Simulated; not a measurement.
Single-point calculation of CaMoO4

The run: single-point calculation of CaMoO4 (I4₁/a, 12 atoms in the cell). Method and program: DFT PBE, scalar-relativistic, plane waves, PAW, no spin polarisation.

The structure derives from a Materials Project entry. Figures and captions count atoms from 1; the log counts them from 0 in places.

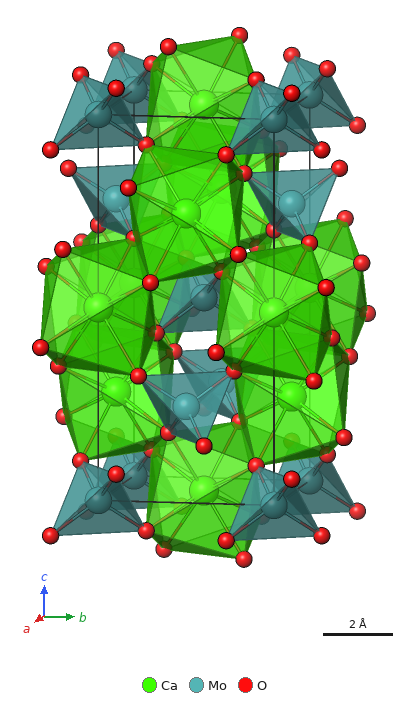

**Figure 1.** The structure as given in the input (polyhedral view of the cell 2 times as large as that of the calculation, set on its symmetry axes, seen slightly off an axis; polyhedra are completed across the faces of the cell).

Key numbers

- outcome: converged
- space group (tolerance 0.01 Å): I4₁/a (88)
- electrons treated: 96
- free energy: −18096.0582 eV
- Fermi energy: 8.746 eV
- gap on the k-point mesh: 3.45 eV
- pressure: 4.30 GPa
- largest force (length of the vector): 0.350 eV/Å
- hardware: 8 threads of Intel Xeon @ 2.50GHz (Skylake/Cascade Lake), 32 GiB of memory available, shared host
- wall time: 2.4 s (CPU time 17 s)
- peak memory: 0.94 GiB

Input file
```yaml
crystal:
  lattice:
    - [-2.6149216413, 2.6149216413, 5.6892469488]
    - [2.6149216413, -2.6149216413, 5.6892469488]
    - [2.6149216413, 2.6149216413, -5.6892469488]
  atoms:
    - { symbol: Ca, position: [0.5, 0.5, 0.0] }
    - { symbol: Ca, position: [0.25, 0.75, 0.5] }
    - { symbol: Mo, position: [0.0, 0.0, 0.0] }
    - { symbol: Mo, position: [0.75, 0.25, 0.5] }
    - { symbol: O, position: [0.15658977, 0.76446764, 0.09137535] }
    - { symbol: O, position: [0.81521442, 0.40658977, 0.89212213] }
    - { symbol: O, position: [0.51446764, 0.92309229, 0.10787787] }
    - { symbol: O, position: [0.67309229, 0.06521442, 0.90862465] }
    - { symbol: O, position: [0.07690771, 0.18478558, 0.59137535] }
    - { symbol: O, position: [0.23553236, 0.32690771, 0.39212213] }
    - { symbol: O, position: [0.59341023, 0.48553236, 0.40862465] }
    - { symbol: O, position: [0.93478558, 0.84341023, 0.60787787] }
basis:
  ecutwfc: 420
kpoints:
  mp_grid: { grid: [6, 6, 6] }
hamiltonian:
  xc: pbe
scf:
  occupations: { method: gaussian, width: 0.1 }
output:
  forces: true
  stress: true
  eigenvalues: true
```

Launch command:
```bash
dft run input.yaml --threads 8 --pin off --max-ram 14336MiB --backend cpu --events-out ev --progress --plain --runs-dir out
```

What the program printed
```
Engine: dft, x86_64-unknown-linux-gnu
Pseudopotentials: kind: paw
Pseudopotential: Ca, paw, valence charge 10, recommended cutoff 420 eV (normal), Ca.paw
Pseudopotential: Mo, paw, valence charge 14, recommended cutoff 420 eV (normal), Mo.paw
Pseudopotential: O, paw, valence charge 6, recommended cutoff 420 eV (normal), O.paw
Functional definition: PBE
  parameter kappa = 0.804
  parameter beta = 0.06672455060314922
  exchange = pbe_x(kappa = kappa, mu = beta*pi^2/3)
  correlation = pbe_c(beta = beta)
Crystal: 12 atoms, lattice volume = 155.608 Å³
Basis set: ecut = 420 eV, 3043 PW (Γ), exchange–correlation on 96×96×96 points (8 copies of the dense FFT grid, shifted against one another)
Bands: 60, of which v1, the nominal top of the filled ones, is band 48 counted from 1 (47 counted from 0)
Symmetry: 8 space group operations
Space group: I41/a (ITA 88), of the structure as read, at distance tolerance 5.4e-5 Å
k-points: 36 of 216
Non-local potential: Ca, projectors of the file, l = 0: 3, l = 1: 2, l = 2: 2
Non-local potential: Mo, projectors of the file, l = 0: 3, l = 1: 2, l = 2: 2, l = 3: 1
Non-local potential: O, projectors of the file, l = 0: 2, l = 1: 2, l = 2: 1
PAW form: soft (Blöchl's): semilocal exchange-correlation on the pseudo side does not see the compensation charge
PAW one-centre angular grid: Ca, 110 points (default); XC on 64 Gauss nodes
PAW one-centre angular grid: Mo, 590 points (default); XC on 64 Gauss nodes
PAW one-centre angular grid: O, 110 points (default); XC on 64 Gauss nodes
Initial density: superposition of atomic densities (neutral atoms: chi_scale 0, normalization atom), corrected by the library's trained network
Initial wavefunctions: pseudopotential atomic-orbital guess
Functional: x = pbe(κ = 0.804, μ = 0.2195149727645171), c = pbe(β = 0.06672455060314922)
SCF iter   1: F=—  HF=-18096.056009 eV  |F-HF|=—  |Δ(HF+E_count)|=         —  Δρ=1.24e-3  dr2=7.15e-4  ethr=1.77e-3  ⟨swp⟩=9.3  Hψ=9638  notcnv=0
preconditioner: auto → Resta (q_TF=auto, 2.517 Å⁻¹)  ε∞=4.8  [insulator: Δε(μ)=3.444 eV  Ē_g=13.394 eV  σ=0.100 eV  W_gap=1.00  n_scr=36 (ndim 8)  ℏωp=26.0 eV  f_vac=0.041  D(μ)=0.00/eV (n_scr^D=0)  ε∞_Penn≈4.8]
SCF iter   2: F=—  HF=-18096.057564 eV  |F-HF|=—  |Δ(HF+E_count)|=   1.55e-3  Δρ=6.95e-4  dr2=2.45e-4  ethr=7.45e-7  ⟨swp⟩=2.2  Hψ=4219  notcnv=0
SCF iter   3: F=—  HF=-18096.058172 eV  |F-HF|=—  |Δ(HF+E_count)|=   6.08e-4  Δρ=3.40e-4  dr2=1.36e-4  ethr=2.55e-7  ⟨swp⟩=2.0  Hψ=3024  notcnv=0
automatic band count: iteration 3 solves 55 bands in place of 60: the levels show a gap, and the empty bands left out lie too high to hold charge; the band table lists the bands solved (type scf.n_extra_bands for more)
SCF iter   4: F=—  HF=-18096.058254 eV  |F-HF|=—  |Δ(HF+E_count)|=   8.25e-5  Δρ=5.73e-5  dr2=3.40e-6  ethr=1.42e-7  ⟨swp⟩=2.0  Hψ=2550  notcnv=0
SCF iter   5: F=—  HF=-18096.058188 eV  |F-HF|=—  |Δ(HF+E_count)|=   6.63e-5  Δρ=1.83e-5  dr2=5.38e-7  ethr=3.54e-9  ⟨swp⟩=2.0  Hψ=2691  notcnv=0
SCF iter   6: F=-18096.058189 eV  HF=-18096.058189 eV  |F-HF|=4.14e-8  |Δ(HF+E_count)|=   8.94e-7  Δρ=5.10e-6  dr2=3.82e-8  ethr=1.04e-10  ⟨swp⟩=7.7  Hψ=7776  notcnv=0
SCF 1 converged in 6 iterations: F = -18096.058189 eV  dr2 = 3.82e-8
  greatest PAW one-centre occupation: 0.999 electrons in one spin orbital (limit 2), on the Mo atom at site 3 (counted from 0), in its partial waves of l = 0
SCF converged after 6 iterations
Free energy (F): -18096.058189 eV
Harris-Foulkes:  -18096.058189 eV  (|F-HF|=4.14e-8)
Internal energy: -18096.058189 eV  (E = F + TS)
E sigma→0 (E₀):  -18096.058189 eV
Fermi energy:    8.746435 eV
--- Per-component energies (eV) ---
  E_band       = -736.453405
  E_kinetic    = 2836.108026
  E_local      = -6815.842984  (includes V_loc(G=0)·N_el)
  E_nonlocal   = 791.710299
  E_hartree    = 2351.910306
  E_xc         = -1231.611185
  E_vxc        = -1552.805660  (∫ρ·V_xc dr)
  E_paw        = -9381.187136  (= ΣΔE_a)
  E_vpaw       = -699.462212  (= ΣTr[D̂ρ^β])
  E_aug_tail   = 0.019835  (compensation charges beyond the density's cutoff)
  E_ewald      = -6647.165350
  E_smearing   = -0.000000  (= −TS)
  E_closure    = -0.000000  (closes the sum)
  Σ components = -18096.058189   (vs F -18096.058189, Δ=0.00e0)
--- Forces (eV/Å), atoms counted from 1 ---
  atom   1  Ca     0.00000000     0.00000000     0.00000000
  atom   2  Ca     0.00000000     0.00000000     0.00000000
  atom   3  Mo    -0.00000000    -0.00000000     0.00000000
  atom   4  Mo     0.00000000    -0.00000000     0.00000000
  atom   5  O     -0.13692998     0.28183235    -0.15688629
  atom   6  O      0.28183235     0.13692998    -0.15688629
  atom   7  O     -0.28183235    -0.13692998    -0.15688629
  atom   8  O      0.13692998    -0.28183235    -0.15688629
  atom   9  O     -0.13692998     0.28183235     0.15688629
  atom  10  O      0.28183235     0.13692998     0.15688629
  atom  11  O      0.13692998    -0.28183235     0.15688629
  atom  12  O     -0.28183235    -0.13692998     0.15688629
  max |Σ_I F_I| component: 5.55e-17 eV/Å
--- Stress (GPa, compression-positive) ---
        4.381690       0.000000       0.000000
       -0.000000       4.381690       0.000000
       -0.000000       0.000000       4.124861
  P = ⅓ Tr σ = 4.2961 GPa (42.961 kbar)
--- Band table (eV; the first three rows and the last of 36) ---
  k-point 0: bands = ["-53.8521", "-53.8498", "-30.6523", "-30.6365", "-28.1630", "-28.1630", "-28.1551", "-28.1551", "-28.1412", "-28.1061", "-11.9690", "-11.8147", "-11.8147", "-11.8091", "-11.8091", "-11.6515", "-10.0012", "-9.0224", "-8.9705", "-8.9023", "-8.8732", "-8.8732", "-8.7504", "-8.7504", "2.3709", "2.7200", "2.7200", "2.7416", "2.8472", "3.1511", "3.7372", "3.8480", "3.8480", "3.9431", "4.4003", "4.4863", "5.2065", "5.2065", "5.3720", "5.7882", "5.8260", "5.8260", "5.8970", "5.8970", "6.3541", "6.6936", "7.0222", "7.0222", "10.4686", "10.8765", "11.1857", "11.2379", "12.6489", "12.6489", "13.0703"]
  k-point 1: bands = ["-53.8520", "-53.8500", "-30.6514", "-30.6376", "-28.1633", "-28.1625", "-28.1578", "-28.1555", "-28.1368", "-28.1077", "-11.9715", "-11.8411", "-11.8396", "-11.8216", "-11.7863", "-11.6480", "-9.8285", "-9.0640", "-8.9743", "-8.9524", "-8.9424", "-8.8048", "-8.8011", "-8.7469", "2.4195", "2.5443", "2.7167", "2.9514", "3.0681", "3.2437", "3.5074", "3.7554", "3.7733", "3.9860", "4.4073", "4.6364", "5.0321", "5.2604", "5.3054", "5.6862", "5.8597", "5.8863", "5.9552", "5.9936", "6.4533", "6.6353", "6.7745", "6.9326", "10.5810", "10.9560", "11.1491", "11.2860", "12.5667", "12.6076", "12.9009"]
  k-point 2: bands = ["-53.8516", "-53.8504", "-30.6485", "-30.6404", "-28.1638", "-28.1615", "-28.1613", "-28.1571", "-28.1283", "-28.1124", "-11.9632", "-11.8905", "-11.8554", "-11.8242", "-11.7370", "-11.6549", "-9.5007", "-9.2583", "-9.1474", "-8.9624", "-8.9598", "-8.8306", "-8.7349", "-8.7332", "2.4683", "2.6835", "2.7058", "2.9660", "3.1614", "3.2746", "3.5373", "3.7334", "3.8563", "3.9622", "4.2986", "4.8268", "5.1269", "5.2228", "5.2750", "5.5567", "5.8200", "5.8942", "5.9821", "6.1532", "6.2483", "6.4981", "6.6323", "6.7470", "10.7091", "10.9311", "11.1301", "11.3354", "12.3088", "12.5437", "12.8325"]
  k-point 35: bands = ["-53.8510", "-53.8510", "-30.6446", "-30.6446", "-28.1693", "-28.1693", "-28.1489", "-28.1489", "-28.1235", "-28.1235", "-11.9245", "-11.9245", "-11.8505", "-11.8505", "-11.6875", "-11.6875", "-9.4401", "-9.4401", "-8.9809", "-8.9809", "-8.9489", "-8.9489", "-8.6881", "-8.6881", "2.5745", "2.5745", "2.9458", "2.9458", "3.1109", "3.1109", "3.5129", "3.5129", "3.6626", "3.6626", "4.9407", "4.9407", "5.0296", "5.0296", "5.1072", "5.1072", "5.5661", "5.5661", "6.5107", "6.5107", "6.5841", "6.5841", "6.9655", "6.9655", "10.6818", "10.6818", "10.9383", "10.9383", "12.4270", "12.4270", "13.4007"]
```

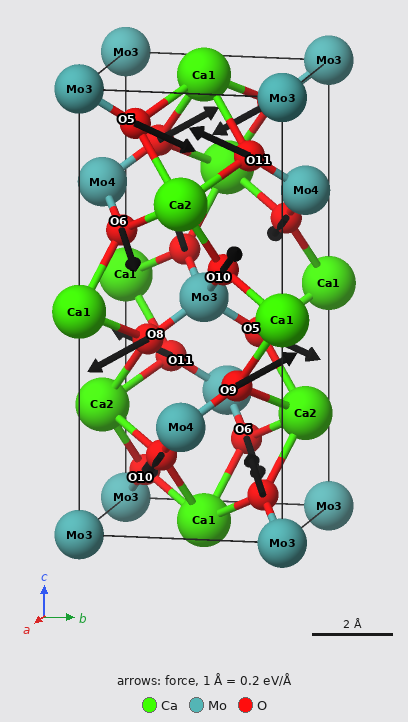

**Figure 2.** Forces on the atoms as black arrows (ball-and-stick view of the cell 2 times as large as that of the calculation, set on its symmetry axes, seen slightly off an axis; atoms are numbered from 1 in the order of the input). The largest act on all 8 O atoms (0.35 eV/Å). The geometry is not a stationary point of this energy.

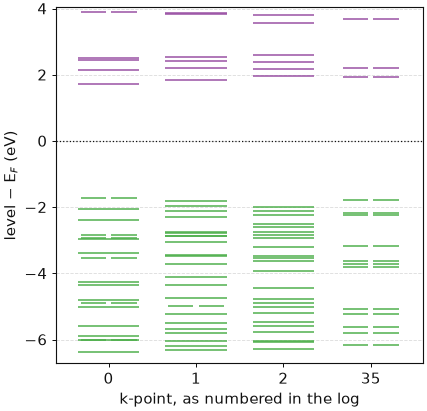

**Figure 3.** Kohn–Sham levels near the Fermi level (dotted) at the few k-points that the log prints; levels within 0.02 eV of each other stand side by side. Among these points the highest filled and lowest empty levels are 3.45 eV apart, which is the gap on the mesh.
